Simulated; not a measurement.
# Run report: CuSe$_{2}$, geometry relaxation (part 1 of 2)

CuSe$_{2}$ (6 atoms in the cell), computed with DFT r2SCAN, scalar-relativistic, plane waves, PAW, no spin polarisation.

The structure derives from an entry of the Crystallography Open Database. It belongs to a series of runs on one base structure; here: the database's cell, atoms relaxed. Figures and captions count atoms from 1; the log counts them from 0 in places.

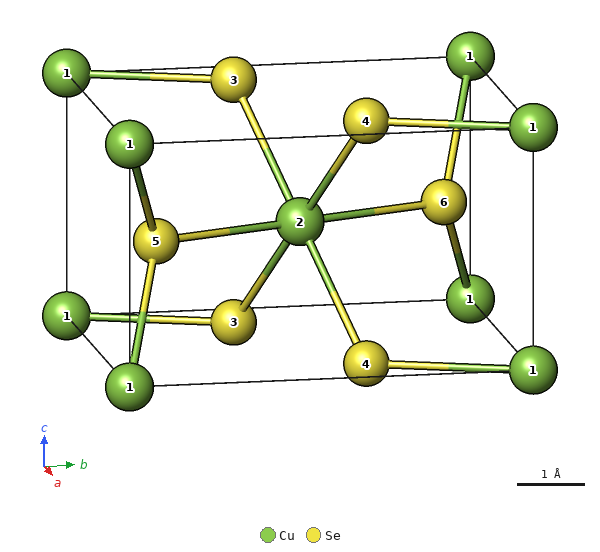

The input geometry (ball-and-stick view of the cell of the calculation, seen slightly off an axis; atoms are numbered from 1 in the order of the input). An atom can appear more than once, as a periodic image. Near neighbours in the periodic cell (some may lie outside the picture): Cu has 6 Se at 2.56 Å; Se has 3 Cu at 2.56 Å and 1 Se at 2.33 Å.

### Input
```yaml
crystal:
  lattice:
    - [5.0226, 0.0, 0.0]
    - [0.0, 6.1957, 0.0]
    - [0.0, 0.0, 3.7468]
  atoms:
    - { symbol: Cu, position: [0.0, 0.0, 0.0] }
    - { symbol: Cu, position: [0.5, 0.5, 0.5] }
    - { symbol: Se, position: [0.1835, 0.3849, 0.0] }
    - { symbol: Se, position: [0.8165, 0.6151, 0.0] }
    - { symbol: Se, position: [0.6835, 0.1151, 0.5] }
    - { symbol: Se, position: [0.3165, 0.8849, 0.5] }
basis:
  ecutwfc: 500
kpoints:
  mp_grid: { grid: [8, 6, 10] }
hamiltonian:
  xc: r2scan
scf:
  occupations: { method: gaussian, width: 0.1 }
output:
  forces: true
  stress: true
  eigenvalues: true
relax:
  adjacent_minimum: "off"
  f_tol: 0.01
  max_steps: 40
```

Launch command:
```bash
dft run input.yaml --threads 1 --pin off --max-ram 2560MiB --backend cpu --events-out ev --progress --plain --runs-dir out
```

### Log
```
Warning: output.stress: scf.convergence.dr2_threshold = 1e-7 eV (the SCF's general default) is looser than the 6e-10 eV advised for a printed stress (1e-10 eV for each atom of the cell: 6). What an SCF threshold leaves in a stress goes as its square root, and in the free energy as the threshold itself, and one threshold admits the most on a small cell: of the crystals measured, under no hybrid functional and no lock of the moments, on runs that ended without the residual-converged pass, on stresses that held no estimate of that error, the worst erred by over 100 MPa in a component at 1e-7 eV an atom and by under 5 at 1e-10. Every solve of this run answers to scf.convergence.dr2_threshold, and the tensor of one is reported: a single SCF on the reported geometry and on this run's grids (its basis.xc_grid and basis.ecutrho_ratio typed), with scf.convergence.dr2_threshold at 6e-10 eV or tighter, prints it and tightens no other solve. Else set scf.convergence.dr2_threshold to 6e-10 eV or tighter. The threshold is an SCF's pass mark: one that does not reach it within its budget of iterations ends unconverged, or closes short of it on a stop that the run arms, and scf.convergence.dr2_threshold's page says what that costs each kind of run
Engine: dft, x86_64-unknown-linux-gnu
Pseudopotentials: kind: paw
Pseudopotential: Cu, paw, valence charge 19, recommended cutoff 500 eV (meta_gga), Cu.paw
Pseudopotential: Se, paw, valence charge 16, recommended cutoff 500 eV (meta_gga), Se.paw
Functional definition: r2SCAN
  parameter k0 = 0.174
  parameter k1 = 0.065
  parameter a1 = 4.9479
  exchange = r2scan_x(k0 = k0, k1 = k1, a1 = a1)
  correlation = r2scan_c
Crystal: 6 atoms, lattice volume = 116.595 Å³
Basis set: ecut = 500 eV, 2985 PW (Γ), exchange–correlation on 160×192×120 points (64 copies of the dense FFT grid, shifted against one another)
Bands: 62, of which v1, the nominal top of the filled ones, is band 51 counted from 1 (50 counted from 0)
Symmetry: 8 space group operations
Space group: Pnnm (ITA 58), of the structure as read, at distance tolerance 4.9e-5 Å
k-points: 120 of 480
Non-local potential: Cu, projectors of the file, l = 0: 3, l = 1: 2, l = 2: 3, l = 3: 1
Non-local potential: Se, projectors of the file, l = 0: 2, l = 1: 2, l = 2: 3, l = 3: 1
PAW form: soft (Blöchl's): semilocal exchange-correlation on the pseudo side does not see the compensation charge
PAW frozen core: Cu, regenerated for the run's functional (the file was generated under x = pbe(κ = 0.804, μ = 0.2195149727645171), c = pbe(β = 0.06672455060314922))
PAW frozen core: Se, regenerated for the run's functional (the file was generated under x = pbe(κ = 0.804, μ = 0.2195149727645171), c = pbe(β = 0.06672455060314922))
PAW one-centre angular grid: Cu, 590 points (default); XC on 160 Gauss nodes
PAW one-centre angular grid: Se, 590 points (default); XC on 160 Gauss nodes
Initial density: superposition of atomic densities (neutral atoms: chi_scale 0, normalization atom), corrected by the library's trained network
Initial wavefunctions: pseudopotential atomic-orbital guess
Functional: x = r2scan, c = r2scan; τ floored in thin density (d = 2e-4 eV/Å³)
SCF iter   1: F=—  HF=-35175.816253 eV  |F-HF|=—  |Δ(HF+E_count)|=         —  Δρ=2.21e-2  dr2=3.36e-1  dr2_τ=9.35e-3  ethr=1.77e-3  ⟨swp⟩=5.1  Hψ=25226  notcnv=0  defer=75
preconditioner: auto → LDOS  [metal: Δε(μ)=0.010 eV  Ē_g=10.689 eV  σ=0.100 eV  W_gap=0.05  n_scr=38 (ndim 8)  ℏωp=23.3 eV  f_vac=0.034  D(μ)=2.52/eV (n_scr^D=14)  β→1.0]
SCF iter   2: F=—  HF=-35175.823567 eV  |F-HF|=—  |Δ(HF+E_count)|=   7.31e-3  Δρ=8.22e-3  dr2=4.18e-2  dr2_τ=1.06e-3  ethr=3.29e-4  ⟨swp⟩=2.0  Hψ=15429  notcnv=0  defer=644
SCF iter   3: F=—  HF=-35175.815512 eV  |F-HF|=—  |Δ(HF+E_count)|=   8.05e-3  Δρ=1.10e-2  dr2=9.31e-2  dr2_τ=4.74e-4  ethr=4.10e-5  ⟨swp⟩=2.0  Hψ=13590  notcnv=0  defer=644
SCF iter   4: F=—  HF=-35175.802162 eV  |F-HF|=—  |Δ(HF+E_count)|=   1.34e-2  Δρ=5.54e-3  dr2=2.23e-2  dr2_τ=2.47e-4  ethr=4.10e-5  ⟨swp⟩=2.0  Hψ=9230  notcnv=0  defer=642
SCF iter   5: F=—  HF=-35175.797600 eV  |F-HF|=—  |Δ(HF+E_count)|=   4.56e-3  Δρ=1.38e-3  dr2=1.41e-3  dr2_τ=1.42e-5  ethr=2.19e-5  ⟨swp⟩=2.0  Hψ=8846  notcnv=0  defer=642
SCF iter   6: F=—  HF=-35175.797339 eV  |F-HF|=—  |Δ(HF+E_count)|=   2.61e-4  Δρ=1.60e-4  dr2=1.30e-5  dr2_τ=6.41e-7  ethr=1.38e-6  ⟨swp⟩=2.0  Hψ=8530  notcnv=0  defer=642
SCF iter   7: F=-35175.797343 eV  HF=-35175.797344 eV  |F-HF|=1.86e-6  |Δ(HF+E_count)|=   5.49e-6  Δρ=3.63e-5  dr2=1.61e-6  dr2_τ=2.09e-8  ethr=2.45e-9  ⟨swp⟩=9.6  Hψ=37368  notcnv=0
SCF 1 converged in 7 iterations: F = -35175.797343 eV  dr2 = 1.61e-6
  greatest PAW one-centre occupation: 1.000 electrons in one spin orbital (limit 2), on the Cu atom at site 1 (counted from 0), in its partial waves of l = 0
relax step   1: F+E_penalty+E_count = -35175.79734253 eV  Δ(F+E_penalty+E_count) = +0.000e0 eV  max|allowed force component| = 9.305e-2 eV/Å  Δτ_max = 0.0000 Å  (7 SCF iters, dr2 threshold 2.50e-6 eV, accepted)
Initial density: handed on by an earlier stage of this run
Initial wavefunctions: those handed on with the density
iter 1 solved again at ethr=2.20e-7 eV; its pass at ethr=3.10e-3 eV (dr2=2.24e-4 eV) is discarded
SCF iter   1: F=—  HF=-35175.798357 eV  |F-HF|=—  |Δ(HF+E_count)|=         —  Δρ=5.46e-4  dr2=2.20e-4  dr2_τ=2.54e-4  ethr=2.20e-7  ⟨swp⟩=2.0  Hψ=20443  notcnv=0  defer=639
preconditioner: auto → LDOS  [metal: Δε(μ)=0.032 eV  Ē_g=10.567 eV  σ=0.100 eV  W_gap=0.18  n_scr=38 (ndim 8)  ℏωp=23.3 eV  f_vac=0.036  D(μ)=2.68/eV (n_scr^D=16)  β→1.0]
SCF iter   2: F=—  HF=-35175.798560 eV  |F-HF|=—  |Δ(HF+E_count)|=   2.03e-4  Δρ=1.84e-4  dr2=3.82e-5  dr2_τ=7.00e-7  ethr=2.16e-7  ⟨swp⟩=2.0  Hψ=11982  notcnv=0  defer=639
SCF iter   3: F=—  HF=-35175.798548 eV  |F-HF|=—  |Δ(HF+E_count)|=   1.21e-5  Δρ=1.59e-4  dr2=2.10e-5  dr2_τ=1.32e-7  ethr=3.75e-8  ⟨swp⟩=2.0  Hψ=12699  notcnv=0  defer=639
SCF iter   4: F=—  HF=-35175.798545 eV  |F-HF|=—  |Δ(HF+E_count)|=   3.16e-6  Δρ=4.52e-5  dr2=2.65e-6  dr2_τ=5.00e-8  ethr=2.06e-8  ⟨swp⟩=2.0  Hψ=8282  notcnv=0  defer=639
SCF iter   5: F=—  HF=-35175.798545 eV  |F-HF|=—  |Δ(HF+E_count)|=   3.53e-7  Δρ=4.03e-5  dr2=1.26e-6  dr2_τ=8.14e-9  ethr=2.59e-9  ⟨swp⟩=2.0  Hψ=9295  notcnv=0  defer=639
SCF iter   6: F=-35175.798545 eV  HF=-35175.798545 eV  |F-HF|=2.91e-8  |Δ(HF+E_count)|=   2.29e-7  Δρ=6.41e-6  dr2=3.35e-8  dr2_τ=4.03e-10  ethr=5.31e-10  ⟨swp⟩=7.7  Hψ=27907  notcnv=0
SCF 2 converged in 6 iterations: F = -35175.798545 eV  dr2 = 3.35e-8
relax step   2: F+E_penalty+E_count = -35175.79854458 eV  Δ(F+E_penalty+E_count) = -1.202e-3 eV  max|allowed force component| = 2.775e-2 eV/Å  Δτ_max = 0.0053 Å  (6 SCF iters, dr2 threshold 5.41e-7 eV, accepted)
SCF iter   1: F=—  HF=-35175.798686 eV  |F-HF|=—  |Δ(HF+E_count)|=         —  Δρ=4.10e-4  dr2=1.24e-4  dr2_τ=1.49e-4  ethr=1.35e-6  ⟨swp⟩=2.0  Hψ=12999  notcnv=0  defer=652
preconditioner: auto → LDOS  [metal: Δε(μ)=0.035 eV  Ē_g=10.569 eV  σ=0.100 eV  W_gap=0.20  n_scr=38 (ndim 8)  ℏωp=23.3 eV  f_vac=0.036  D(μ)=2.71/eV (n_scr^D=16)  β→1.0]
SCF iter   2: F=—  HF=-35175.798775 eV  |F-HF|=—  |Δ(HF+E_count)|=   8.85e-5  Δρ=1.46e-4  dr2=2.77e-5  dr2_τ=4.13e-7  ethr=1.22e-7  ⟨swp⟩=2.0  Hψ=13822  notcnv=0  defer=652
SCF iter   3: F=—  HF=-35175.798762 eV  |F-HF|=—  |Δ(HF+E_count)|=   1.24e-5  Δρ=7.49e-5  dr2=5.11e-6  dr2_τ=4.18e-8  ethr=2.71e-8  ⟨swp⟩=3.0  Hψ=12976  notcnv=0  defer=652
SCF iter   4: F=—  HF=-35175.798762 eV  |F-HF|=—  |Δ(HF+E_count)|=   6.90e-7  Δρ=1.17e-5  dr2=2.38e-7  dr2_τ=8.79e-9  ethr=5.01e-9  ⟨swp⟩=2.0  Hψ=8485  notcnv=0  defer=652
SCF iter   5: F=—  HF=-35175.798762 eV  |F-HF|=—  |Δ(HF+E_count)|=   3.45e-8  Δρ=2.51e-5  dr2=4.79e-7  dr2_τ=2.91e-9  ethr=9.80e-11  ⟨swp⟩=8.2  Hψ=32054  notcnv=0
SCF iter   6: F=-35175.798762 eV  HF=-35175.798762 eV  |F-HF|=2.73e-8  |Δ(HF+E_count)|=   8.91e-8  Δρ=5.31e-6  dr2=2.53e-8  dr2_τ=1.93e-10  ethr=9.80e-11  ⟨swp⟩=3.0  Hψ=25050  notcnv=0
SCF 3 converged in 6 iterations: F = -35175.798762 eV  dr2 = 2.53e-8
relax step   3: F+E_penalty+E_count = -35175.79876151 eV  Δ(F+E_penalty+E_count) = -2.169e-4 eV  max|allowed force component| = 1.473e-3 eV/Å  Δτ_max = 0.0042 Å  (6 SCF iters, accepted)
iter 1 solved again at ethr=2.48e-11 eV; its pass at ethr=3.10e-3 eV (dr2=2.53e-8 eV) is discarded
SCF iter   1: F=—  HF=-35175.798762 eV  |F-HF|=—  |Δ(HF+E_count)|=         —  Δρ=5.31e-6  dr2=2.53e-8  dr2_τ=1.93e-10  ethr=2.48e-11  ⟨swp⟩=1.0  Hψ=20999  notcnv=0
preconditioner: auto → LDOS  [metal: Δε(μ)=0.036 eV  Ē_g=10.570 eV  σ=0.100 eV  W_gap=0.20  n_scr=38 (ndim 8)  ℏωp=23.3 eV  f_vac=0.036  D(μ)=2.71/eV (n_scr^D=16)  β→1.0]
SCF iter   2: F=-35175.798762 eV  HF=-35175.798762 eV  |F-HF|=6.37e-9  |Δ(HF+E_count)|=   2.39e-9  Δρ=2.54e-6  dr2=3.69e-9  dr2_τ=7.44e-11  ethr=2.48e-11  ⟨swp⟩=3.3  Hψ=20240  notcnv=0
SCF 4 converged in 2 iterations: F = -35175.798762 eV  dr2 = 3.69e-9
```

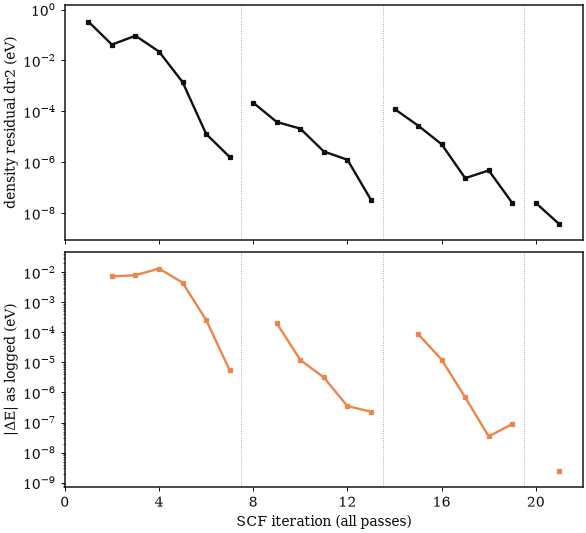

Convergence of the self-consistent field: density residual dr2 and size of the energy change against the SCF iteration. Dotted lines part the SCF passes that the log prints in full.

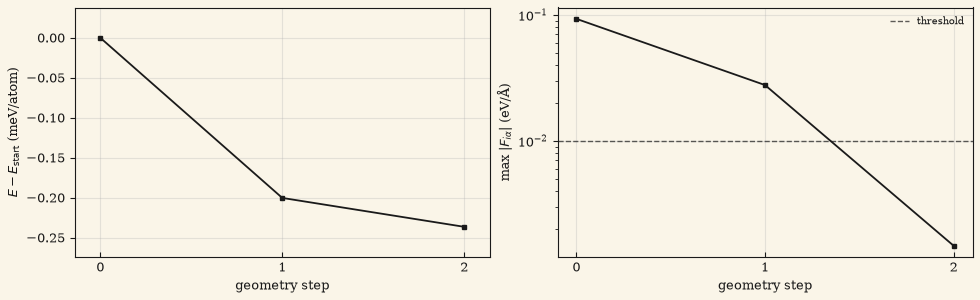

Progress of the relaxation, step by step (the first geometry is step 0 here and step 1 in the log). The largest moves, 0.009 Å, are those of Se3, Se4, Se5 and Se6. Cu stays in place. The lattice vectors keep their values. Among the contacts that change: Se3–Se4 2.331 → 2.338 Å, Cu1–Se3 2.557 → 2.564 Å, Cu1–Se5 2.558 → 2.552 Å. The space group stays Pnnm (No. 58). Over 2 geometry steps the energy falls by 0.2 meV per atom. The largest force component goes from 0.093 to 0.0015 eV/Å. (Atoms are counted from 1 in the order of the input.)

Timing: the r2SCAN relaxation behind this (6 atoms in its input) took 3.6 min of wall time on one thread of Intel Xeon Platinum 8488C (Sapphire Rapids), with a peak memory of 1.2 GiB. The host was shared, so the time is rough. The program was a development build.
